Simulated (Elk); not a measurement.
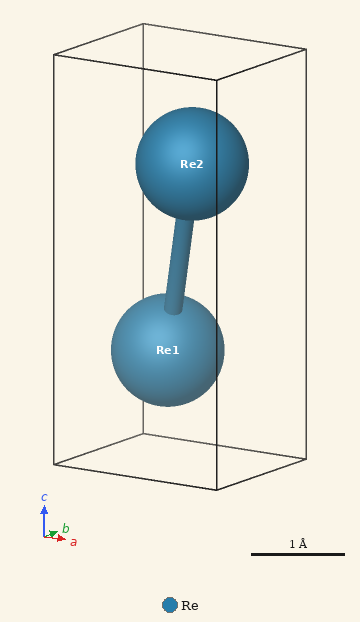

Fig. 1: The structure (ball-and-stick view of the cell of the calculation, seen slightly off an axis; atoms are numbered from 1 in the order of the input).

Single-point calculation, with input and output: Re

- system: Re (P6₃/mmc, 2 atoms in the cell)
- method: DFT, LDA (Perdew-Wang), all-electron APW+lo, Dirac cores, scalar-relativistic bands; ground state, no spin polarisation (Elk 11.2.3 (patched build))

The structure derives from an entry of the Crystallography Open Database. It belongs to a series of runs on one base structure; here: rgkmax = 4.5.

### The input (elk.in)
```
tasks
  0

xctype
  3

rgkmax
  4.5

gmaxvr
  14.0

lmaxapw
  9

lmaxo
  7

lmaxi
  2

nrmtscf
  1.5

lradstp
  4

nempty
  5

epspot
  1e-06

epsengy
  0.0001

maxscl
  150

swidth
  0.001

sppath
  './'

avec
  5.21715588489 0.00000000000 0.00000000000
  -2.60857794245 4.51818953182 0.00000000000
  0.00000000000 0.00000000000 8.42477700881

atoms
  1
  'Re.in'
  2
  0.333333333333 0.666666666667 0.250000000000   0.000 0.000 0.000
  0.666666666667 0.333333333333 0.750000000000   0.000 0.000 0.000

ngridk
  12 12 6
```

Machine: 1 thread of Arm Neoverse V1, 24 GiB of memory available, shared host.

Launch command:
```bash
OMP_NUM_THREADS=1 elk
```

### Standard output
```
┌─────────────────────────────────┐
│ Elk code version 11.2.3 started │
└─────────────────────────────────┘

┌──────────────────┐
│ Current task : 0 │
└──────────────────┘

Info(findsymcrys): atomic basis shift (lattice) :
   0.000000000      0.5000000000       0.000000000
See GEOMETRY.OUT for new atomic positions

Warning(gndstate): degenerate sets left as the solver has them : 8

┌──────────────────┐
│ Elk code stopped │
└──────────────────┘
```

### INFO.OUT (set-up, first and last loops)
```
┌─────────────────────────┐
│ Elk code version 11.2.3 │
└─────────────────────────┘

All units are atomic (Hartree, Bohr, etc.)

┌─────────────────────────────────────────────────┐
│ Ground-state run starting from atomic densities │
└─────────────────────────────────────────────────┘

Lattice vectors :
   5.217155885       0.000000000       0.000000000
  -2.608577942       4.518189532       0.000000000
   0.000000000       0.000000000       8.424777009

Reciprocal lattice vectors :
   1.204331526      0.6953211306      -0.000000000
   0.000000000       1.390642261       0.000000000
   0.000000000      -0.000000000      0.7457984111

Unit cell volume      :    198.5896786
Brillouin zone volume :    1.249058940

Muffin-tin inner radius fraction :   0.1000000000E-01

Nuclei treated as point charges

Species : 1 (Re)
 parameters loaded from : Re.in
 name : rhenium
 nuclear charge    :   -75.00000000
 electronic charge :    75.00000000
 atomic mass :    339434.5964
 muffin-tin radius :    2.380000000
 number of radial points in muffin-tin :   1049
 inner part over the whole radius :   0.9929123493E-02
 number on inner part of muffin-tin    :    757
 approximate nuclear radius :   0.1014829593E-03
 number of mesh points to nuclear radius :    412
 atomic positions (lattice), magnetic fields (Cartesian) :
  1 :   0.33333333  0.16666667  0.25000000    0.00000000  0.00000000  0.00000000
  2 :  -0.33333333 -0.16666667 -0.25000000    0.00000000  0.00000000  0.00000000

Total number of atoms per unit cell :    2
Total muffin-tin volume :    112.9404402
 ratio of muffin-tin to unit cell volume :   0.5687125384

Spin treatment :
 spin-unpolarised

Number of Bravais lattice symmetries :   24
Number of crystal symmetries         :   24
Crystal has inversion symmetry
Real symmetric eigensolver will be used

k-point grid :     12    12     6
k-point offset :    0.000000000       0.000000000       0.000000000
k-point set is reduced with full crystal symmetry group
Total number of k-points :       76

Muffin-tin radius times maximum |G+k| :    4.500000000
 using average radius
Maximum |G+k| for APW functions       :    1.890756303
Maximum (1/2)|G+k|²                   :    1.787479698
Maximum |G| for potential and density :    14.00000000
Constant for pseudocharge density :    8
 order of it for each species :   15
 order of it for pair densities of each species (exact exchange by exxq0 0: 16) :    4
Radial integration step length :    4

G-vector grid sizes :     24    24    40
Number of G-vectors :     9139

Maximum angular momentum used for
 APW functions            :    9
 outer part of muffin-tin :    7
 inner part of muffin-tin :    2

Total nuclear charge    :   -150.0000000
Total core charge       :    92.00000000
Total valence charge    :    58.00000000
Total excess charge     :    0.000000000
Total electronic charge :    150.0000000

Effective Wigner radius, rₛ :   0.6811753677

Number of empty states         :     10
Total number of valence states :     40
Total number of core states    :     92

Third-order local-orbitals added for an l without core states : T
Total number of local-orbitals :     78

Exchange-correlation functional :      3     0     0
 Perdew-Wang/Ceperley-Alder, Phys. Rev. B 45, 13244 (1992)
 gradient requirement :    0
 local density approximation (LDA)

Smearing type :    3
 Fermi-Dirac
Smearing width :   0.1000000000E-02
Effective electronic temperature (K) :    315.7750248

Mixing type :    3
 Broyden mixing, J. Phys. A: Math. Gen. 17, L317 (1984)

Kohn-Sham potential initialised from atomic data

┌──────────────────────────────┐
│ Self-consistent loop started │
└──────────────────────────────┘

┌─────────────────┐
│ Loop number : 1 │
└─────────────────┘

Energies :
 Fermi                       :     0.40125727832792
 sum of occupied eigenvalues :     -20467.026364120
 electron kinetic            :      37769.860131301
 core electron kinetic       :      36386.763053556
 Coulomb                     :     -70540.273478378
 Coulomb potential           :     -57390.801287312
 nuclear-nuclear             :     -3508.2696317563
 electron-nuclear            :     -76767.100305006
 Hartree                     :      9735.0964583836
 Madelung                    :     -41844.872834722
 xc potential                :     -846.08520810855
 exchange                    :     -631.01389745516
 correlation                 :     -15.571270989433
 electron entropic           :    -0.15668974991803E-03
 total energy                :     -33416.998672212

Charges :
 core                        :    92.00000000
 valence                     :    58.00000000
 interstitial                :    5.217850763
 muffin-tins (core leakage)
  species : 1 (Re)
   atom 1                    :    72.39107462     (  0.5166485408E-06)
   atom 2                    :    72.39107462     (  0.5166485408E-06)
 total in muffin-tins        :    144.7821492
 total calculated charge     :    149.9996690
 total charge                :    150.0000000
 error                       :   0.3310329008E-03

[... loops left out ...]

┌──────────────────┐
│ Loop number : 16 │
└──────────────────┘

Energies :
 Fermi                       :     0.51108037856714
 sum of occupied eigenvalues :     -20460.309959856
 electron kinetic            :      37781.643877866
 core electron kinetic       :      36388.763549257
 Coulomb                     :     -70550.849885085
 Coulomb potential           :     -57382.970535038
 nuclear-nuclear             :     -3508.2696317563
 electron-nuclear            :     -76797.060641699
 Hartree                     :      9754.4803883708
 Madelung                    :     -41859.364617566
 xc potential                :     -858.98330268437
 exchange                    :     -631.52195811205
 correlation                 :     -15.583432674288
 electron entropic           :    -0.15686755290382E-03
 total energy                :     -33416.311554873

Charges :
 core                        :    92.00000000
 valence                     :    58.00000000
 interstitial                :    4.905065363
 muffin-tins (core leakage)
  species : 1 (Re)
   atom 1                    :    72.54746732     (  0.4250304571E-06)
   atom 2                    :    72.54746732     (  0.4250304571E-06)
 total in muffin-tins        :    145.0949346
 total calculated charge     :    149.9997016
 total charge                :    150.0000000
 error                       :   0.2984409214E-03

┌──────────────────────────────┐
│ Self-consistent loop stopped │
└──────────────────────────────┘

Warning : degenerate sets left as the solver has them : 8

Wrote STATE.OUT
```

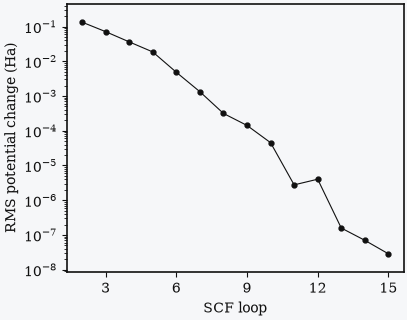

Fig. 2: Convergence of the self-consistent field: RMS potential change against the SCF loop. The residual falls almost steadily, with no more than small rises.

### Key numbers

| quantity | value |
| --- | --- |
| outcome | converged |
| space group (tolerance 0.01 Å) | P6₃/mmc (194) |
| total energy | −33416.311555 hartree |
| Fermi energy | 0.511080 hartree |
| wall time | 23 s |
| peak memory | 0.06 GiB |

### Remarks

Settings chosen away from the usual ones: rgkmax = 4.5. These settings are looser than, or depart from, a standard set-up, so the numbers are not reference values for this system. Warnings of the run: degenerate sets left as the solver has them. Spin–orbit coupling is left out, which matters for Re.
